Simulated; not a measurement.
# BP (F-43m): O_i (void), q = −1, part 2 of 2

How does the lattice of BP (F-43m) respond to O_i (void) at charge −1, and which states lie at the filling edge? The model is a cell of 54 host atoms with 1 O put in.

Plane-wave PAW DFT, r2SCAN; relaxation and single points of a defect supercell at fixed charge in a uniform background.

So far: The structure; Geometry, r2SCAN.

### Step 2. Geometry, r2SCAN (continued)

Level of this step: plane-wave PAW DFT, r2SCAN; relaxation of all atoms of a defect supercell at fixed charge in a uniform background; PAW set soft_1.

Relaxation path:

| step | energy less that of the first step (eV) | largest force component (eV/Å) |
| --- | --- | --- |
| 1 | 0.0000 | 2.2695 |
| 2 | -1.2043 | 1.0506 |
| 3 | -1.7729 | 1.4170 |
| 4 | -2.1228 | 1.5174 |
| 5 | -2.5167 | 0.9049 |
| 6 | -3.3978 | 2.5936 |
| 7 | -4.9345 | 2.4879 |
| 8 | -5.9925 | 1.5058 |
| 9 | -5.8110 | 3.0912 |
| 10 | -6.2540 | 0.5390 |
| 11 | -6.2992 | 0.1613 |
| 12 | -6.2938 | 0.3554 |
| 13 | -6.3037 | 0.0600 |
| 14 | -6.3055 | 0.0436 |
| 15 | -6.3061 | 0.0116 |

Relaxation steps 9, 12 were tried and not accepted.

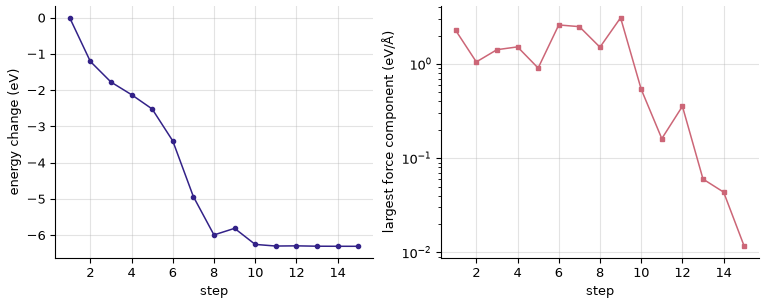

Energy and largest force along the relaxation.

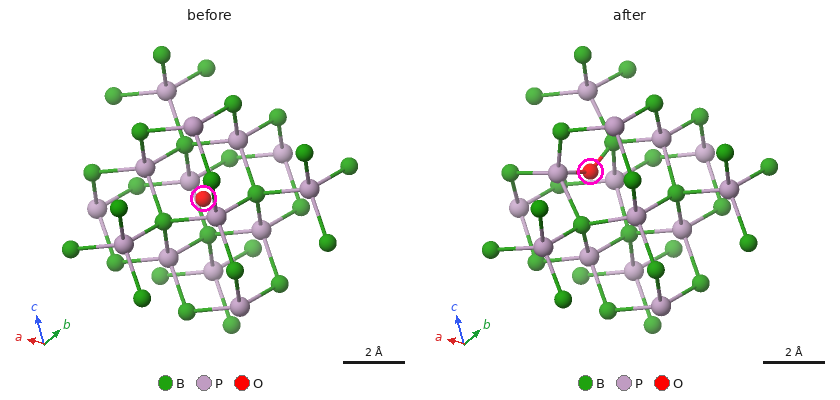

Before and after: the atoms that start within 5 Å of the centre. O55, which moves most, is ringed if it is among them.

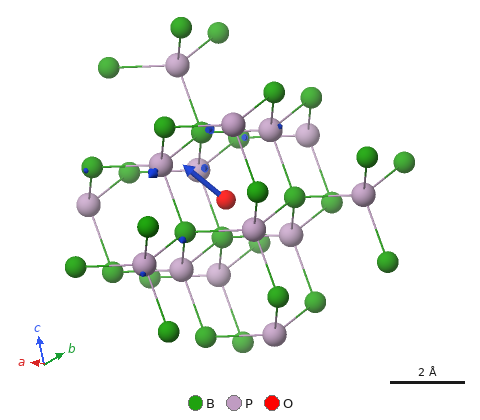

Displacements in the relaxation from the typed sites near the centre, scaled, the mean shift taken out; the longest in the cell stands for 1.41 Å.

The atoms that moved most (Å, from the sites as typed, ahead of the random displacement, the mean shift of all atoms taken out):

| atom | dx | dy | dz | length |
| --- | --- | --- | --- | --- |
| O55 | 0.175 | 1.269 | -0.598 | 1.413 |
| P54 | -0.266 | 0.205 | 0.263 | 0.426 |
| B37 | 0.151 | -0.256 | -0.192 | 0.354 |
| P36 | 0.064 | -0.171 | -0.144 | 0.233 |
| B5 | -0.128 | 0.044 | 0.161 | 0.210 |
| B19 | 0.030 | -0.126 | -0.089 | 0.157 |
| P16 | -0.098 | -0.002 | 0.099 | 0.139 |
| P24 | 0.078 | -0.083 | -0.022 | 0.116 |

The largest force component ends at 0.0116 eV/Å, within the tolerance of 0.02 eV/Å. The energy fell by 6.31 eV, counted from the randomly displaced start.

Neighbours of O55 at the end:

```csv
atom,distance (Å)
B37,1.384
P54,1.544
P36,2.319
B5,2.378
P24,2.621
B13,2.633
B41,2.786
P52,2.800
P32,2.850
```

Among the bonds that opened: P54–B37 1.96 to 2.73 Å.

Among the atoms that came to bonding distance: B37–O55 1.38 Å (from 1.96); P54–O55 1.54 Å (from 2.27).

### Step 3. Levels and charges at this geometry

This run also reports how far each state near the gap is spread, and the spin density at the nuclei.

File qm1_M1.point/input.yaml:

```yaml
crystal:
  checkpoint: "../qm1_M1.relax.run"
  host: checkpoint
total_charge: -1
basis:
  ecutwfc: 500
  xc_grid: 2
hamiltonian:
  xc: r2scan
  pseudopotentials: { kind: paw, paw: { folder: soft_1 } }
kpoints:
  mp_grid: { grid: [2, 2, 2], shift: [0.5, 0.5, 0.5] }
magnetization:
  spin_polarized: true
  initial_magnetization: 1
  spin_locking: { lock_magnetization: hard }
scf:
  occupations: { method: fixed }
  max_iter: 100
output:
  forces: true
  eigenvalues: true
  charged_corrections:
    epsilon: 9.31
    static_epsilon: 9.42
    defect_position: [0.75, 0.083333, 0.75]
  eigenstates: { localisation: true }
  populations: true
  efg: {}
checkpoint:
  read: "../qm1_M1.relax.run"
  write: "../qm1_M1.point.run"
  compress: false
  write_wavefunctions: false
  write_every: 100000
```

The run is started by

```bash
$ dft run input.yaml --threads 4 --pin off --max-ram 7536MiB --backend cpu --events-out ev --progress --plain --runs-dir out
```

Numbers of over 12 decimals in the logs are rounded to 6 here.

The log of the run:

```text
[...]
crystal.checkpoint: the structure is that of <dir>, a `relax` run, at its step 15: its result, under r2scan at a charge of -1 e; 55 atoms read, 0 with a starting moment; crystal.structure_sha256 for this input is
[...]
Crystal: 55 atoms, lattice volume = 630.129 Å³
Basis set: ecut = 500 eV, 16049 PW (Γ), exchange–correlation on 144×144×144 points (8 copies of the dense FFT grid, shifted against one another)
Bands: 167, of which v1, the nominal top of the filled ones, is band 112 counted from 1 (111 counted from 0)
Symmetry: 1 space group operations
[...]
k-points: 4 of 8 (time reversal used)
[...]
Stability of the state it starts from, as read at its close in the collinear treatment: not read, because the mixer in use, unlike msr1, does not test its closes by its own steps (another_mixer); its run was given moments
Starting moments: Σ|m| = 1 μB on 55 of 55 sites; this step starts from the density that it was given
[...]
SCF iter   1: F=—  HF=-25305.370477 eV  |F-HF|=—  |Δ(HF+E_count)|=         —  Δρ=4.37e-7 (↑4.29e-7 ↓4.37e-7)  dr2=3.48e-9  dr2_τ=2.57e-11  dr2_m=8.89e-12  M=1.000 μB ∫|m|=1.028 μB  β_m=1.20  ethr=4.95e-12  ⟨swp⟩=3.5  Hψ=3148  notcnv=0
[...]
SCF iter   2: F=-25305.370477 eV  HF=-25305.370477 eV  |F-HF|=6.11e-10  |Δ(HF+E_count)|=  5.17e-10  Δρ=3.28e-7 (↑3.28e-7 ↓3.24e-7)  dr2=2.01e-9  dr2_τ=1.43e-11  dr2_m=7.30e-13  M=1.000 μB ∫|m|=1.028 μB  ethr=1.56e-12  ⟨swp⟩=2.0  Hψ=2149  notcnv=0
SCF 1 converged in 2 iterations: F = -25305.370477 eV  dr2 = 2.01e-9
[...]
this state was not tested for a lower state beside it, because the mixer in use, unlike msr1, does not test its closes by its own steps (another_mixer; see scf.mixing.algorithm and scf.lower_state_search)
SCF converged after 2 iterations
Magnetization: 1.0000 μB (112.0000 up, 111.0000 down)
Absolute magnetization: 1.0296 μB (∫|ρ↑−ρ↓|, with the PAW one-centre terms)
[...]
Per-site moments (μB) at R_I (Å): [(0.0036048, 0.782828), (0.00375653, 0.806755), (0.00515234, 0.807635), [... 52 left out ...]
Free energy (F): -25305.370477 eV
[...]
Internal energy: -25305.370477 eV  (E = F + TS)
E sigma→0 (E₀):  -25305.370477 eV
Fermi energy:    11.025110 (↑ 11.100593, ↓ 9.053714) eV
[...]
--- Forces (eV/Å), atoms counted from 1 ---
  atom   1  B      0.00007129    -0.00087275    -0.00725182
  atom   2  P     -0.00592857     0.00146076     0.00136500
  [... 2 atoms left out ...]
  atom   5  B      0.00812000    -0.00192115    -0.00191198
  [... 16 atoms left out ...]
  atom  22  P     -0.00085176    -0.00005916     0.00020617
  [... 1 atom left out ...]
  atom  24  P     -0.00167431     0.00089549     0.00203790
  [... 11 atoms left out ...]
  atom  36  P      0.00719283    -0.00027988     0.00170568
  atom  37  B      0.01051457    -0.01153022    -0.00752394
  [... 2 atoms left out ...]
  atom  40  P     -0.00680133    -0.00130325    -0.00064201
  atom  41  B      0.00439631     0.00940938    -0.00042684
  [... 5 atoms left out ...]
  atom  47  B      0.00414905    -0.00311820     0.00169260
  [... 4 atoms left out ...]
  atom  52  P     -0.00454071    -0.00563618     0.00050985
  [... 2 atoms left out ...]
  atom  55  O     -0.00902403     0.00721565     0.00167593
  max |Σ_I F_I| component: 4.87e-3 eV/Å
--- PAW observables at the nuclei: V_zz in 10²¹ V/m², potentials from the cell's mean, atoms counted from 1 ---
  [... 8 lines on atoms farther from the defect left out ...]
  atom   5  B  V_zz =    -0.545832   η = 0.2993   by run symmetry: allowed
            electrostatic potential = -326.374109 V   contact ρ = 485.302308 e/Å³   contact ρ_s (e/Å³): all electrons +0.146154, valence +0.139804
  [... 32 lines on atoms farther from the defect left out ...]
  atom  22  P  V_zz =    -0.379701   η = 0.3141   by run symmetry: allowed
[...]
atom  24  P  V_zz =    -2.842978   η = 0.3898   by run symmetry: allowed
[...]
atom  36  P  V_zz =    -1.758780   η = 0.5612   by run symmetry: allowed
[...]
atom  37  B  V_zz =    +0.437950   η = 0.1757   by run symmetry: allowed
[...]
atom  40  P  V_zz =    +0.304453   η = 0.5359   by run symmetry: allowed
[...]
atom  41  B  V_zz =    +0.133891   η = 0.5610   by run symmetry: allowed
[...]
atom  47  B  V_zz =    +0.058628   η = 0.4329   by run symmetry: allowed
[...]
atom  52  P  V_zz =    +0.774159   η = 0.3643   by run symmetry: allowed
[...]
atom  55  O  V_zz =   +11.647553   η = 0.5163   by run symmetry: allowed
[...]
--- Charged-cell corrections in eV (Makov–Payne, q = -1.000 e, ε = 9.310 of the electrons, 9.420 with the ions) ---
[...]
E_corr1          = +0.260537  (monopole, q²α_M/2εL)
  F Makov-Payne    = n/a  (the rows are of the electrons' constant alone; dft place-levels tells what screens the charge)
[...]
--- Band table (eV; the first three rows and the last of 8) ---
[...]
[... further k-points left out ...]
--- Löwdin populations: 55 sites ---
  site symbol       q [e]    m [muB]
     0      B      3.7149     0.0115
     1      P      4.3062     0.0108
  [... 2 atoms left out ...]
     4      B      3.6605     0.0264
  [... 16 atoms left out ...]
    21      P      4.3107     0.0104
  [... 1 atom left out ...]
    23      P      4.3235     0.0097
  [... 11 atoms left out ...]
    35      P      4.2753     0.0102
    36      B      3.2950     0.0215
  [... 2 atoms left out ...]
    39      P      4.3137     0.0156
    40      B      3.6313     0.0130
  [... 5 atoms left out ...]
    46      B      3.6419     0.0107
  [... 4 atoms left out ...]
    51      P      4.3147     0.0112
  [... 2 atoms left out ...]
    54      O      6.5905     0.0103
  spilling = 0.009346 (of n_electrons = 223.000000)
```

The job ended after 57 s (4 threads of Arm Neoverse V1, shared host; peak memory 3 GiB).

From eigenstates.tsv, first k-point; energies on the run's zero. The participation number counts the atoms that a state is spread over, of 55; bands count from 0.

```csv
spin,band,energy (eV),occupation,participation,largest share on,share
down,105,7.940,1.00,39.2,O55,0.06
down,106,8.101,1.00,50.7,P36,0.03
down,107,8.146,1.00,51.9,B37,0.03
down,108,8.408,1.00,43.1,P36,0.05
down,109,8.966,1.00,51.3,B53,0.03
down,110,9.054,1.00,53.3,B49,0.02
down,111,11.068,0.00,49.6,P54,0.05
down,112,11.187,0.00,51.6,P30,0.03
down,113,11.220,0.00,51.6,P2,0.03
down,114,11.422,0.00,46.1,P54,0.04
down,115,11.513,0.00,45.1,P22,0.03
up,106,8.082,1.00,50.7,P36,0.03
up,107,8.133,1.00,52.0,B37,0.03
up,108,8.383,1.00,43.4,P36,0.05
up,109,8.948,1.00,51.2,B53,0.03
up,110,9.042,1.00,53.3,B49,0.02
up,111,10.963,1.00,43.2,P54,0.07
up,112,11.140,0.00,51.6,P30,0.03
up,113,11.174,0.00,51.4,P2,0.03
up,114,11.339,0.00,45.8,P54,0.04
up,115,11.469,0.00,45.0,P22,0.03
up,116,11.500,0.00,47.4,B27,0.03
```

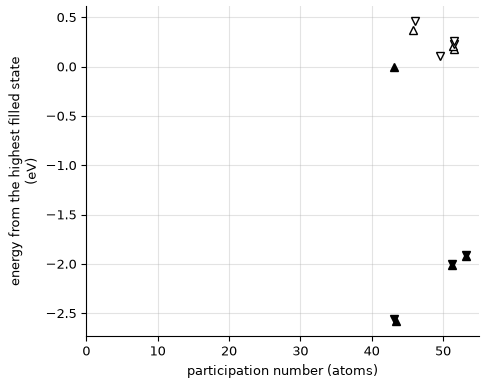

States next to the filling edge at the first k-point: energy against spread. Filled marks are occupied, open marks empty; triangles up and down are the spins.

Löwdin populations of the atoms near the centre, and their excess over far atoms of the same element, which can also hold differences between inequivalent host sites (the log counts sites from 0):

```csv
atom,distance from the centre (Å),electrons,excess
O55,1.42,6.591,-
B47,1.94,3.642,-0.012
B41,1.97,3.631,-0.022
B37,2.05,3.295,-0.359
B5,2.15,3.661,0.007
P52,2.25,4.315,0.008
P40,2.26,4.314,0.007
P22,2.28,4.311,0.004
```

The atoms' spheres hold 0.28 of the 1 μB, none over 0.02 μB.

Isotropic hyperfine couplings from the contact spin densities (Fermi contact term with core polarisation, no dipolar part), the largest:

| atom | isotope | distance from the centre (Å) | contact spin density (e/Å³) | A (MHz) |
| --- | --- | --- | --- | --- |
| P54 | 31P | 2.50 | 0.279 | 75.0 |
| P12 | 31P | 5.03 | 0.277 | 74.3 |
| P16 | 31P | 4.04 | 0.220 | 59.0 |
| P38 | 31P | 3.93 | 0.211 | 56.5 |
| P4 | 31P | 5.06 | 0.148 | 39.6 |
| P44 | 31P | 5.06 | 0.141 | 37.7 |
| P20 | 31P | 5.07 | 0.139 | 37.4 |
| B9 | 11B | 3.75 | 0.173 | 36.8 |
| P10 | 31P | 5.07 | 0.137 | 36.7 |
| B11 | 11B | 3.76 | 0.171 | 36.3 |

From the caveats of place-levels on the r2SCAN run of this state at a 2×2×2 shifted mesh, each cut to its opening words:

- charge −1 (1 μB): it parts from the run at its places by a charge that spreads by about 2.9 Å along one vector (1.4 Å or more is wide), by its potential at epsilon 9.31, taken [...]
- charge −1 (1 μB): a band-filling correction moves a carrier to the host's band edge, which changes its energy by -0.435 eV
- charge −1 (1 μB): its displacements don't fall off away from the defect: farther atoms stand 0.019 Å off the host's places
- charge −1 (1 μB): flagged: stability check not made

### Step 4. What came out

| Item | Value |
| --- | --- |
| charge | −1 |
| total moment | 1.00 μB, locked in the input |
| energy gained in the first finished relaxation of this state as set up | 6.31 eV, from the start as set up |
| largest displacement from the places given at the start | 1.41 Å |
| neighbours of O55 | B 1.38, P 1.54, P 2.32, B 2.38, P 2.62, B 2.63 Å |
| states at the filling edge | highest filled above lowest empty |

What this shows: At charge −1 the cell relaxes by 6.31 eV from its start (a figure that depends in part on that start) in its first finished relaxation; after the last one (r2SCAN) atoms stand up to 1.41 Å from the places given at the start. place-levels (r2SCAN) holds charge −1 at 1 μB, and puts (0/−1) at 1.45 eV (with band filling) (no change of the lowest state) and (−1/−2) at 1.45 eV (with band filling) (no change of the lowest state) above the valence top, with a gap of 1.41 eV. The energy fell by 6.306 eV from the randomly displaced start; against the sites as typed, O55 ends farthest off, by 1.41 Å, once the mean shift is taken out. O55 ends 1.42 Å from where it was put, so the defect's name tells the start alone. Against a neutral run at the same places, place-levels reads the difference in charge as wide (2.89 Å where it is widest against the cell, wide from 1.36 Å); the carrier so read can be that of either run. Under r2SCAN at a 2×2×2 shifted mesh, the highest filled level lies above the lowest empty one, over k-points or spin channels, which fixed occupations don't describe. Under r2SCAN at a 2×2×2 shifted mesh, the place-levels run that reads this state adds a band-filling term of -0.43 eV, which it does where it finds carriers beyond a band edge of the host. Under r2SCAN the spin or a carrier reads as spread out; as far as it is, those hyperfine couplings shrink as the cell grows and aren't those of a centre alone. Limits: r2SCAN makes the gap too small and tends to spread out bound carriers.

[Logs are printed without paths, hosts, clocks, repeated set-up lines and the standing remarks that a program may print on its own settings, such as how far it seeks lower states.]

[Hosts, paths, dates, database ids (printed as entryN), source tags and the programs' standing remarks are cut or masked in the printed files.]

[A defect's name tells the site on which it was built; relaxed atoms can leave that site.]

[For some hosts the program warned that the k-mesh of the response run may be too coarse for force constants and the static dielectric constant; such warnings are not shown here.]
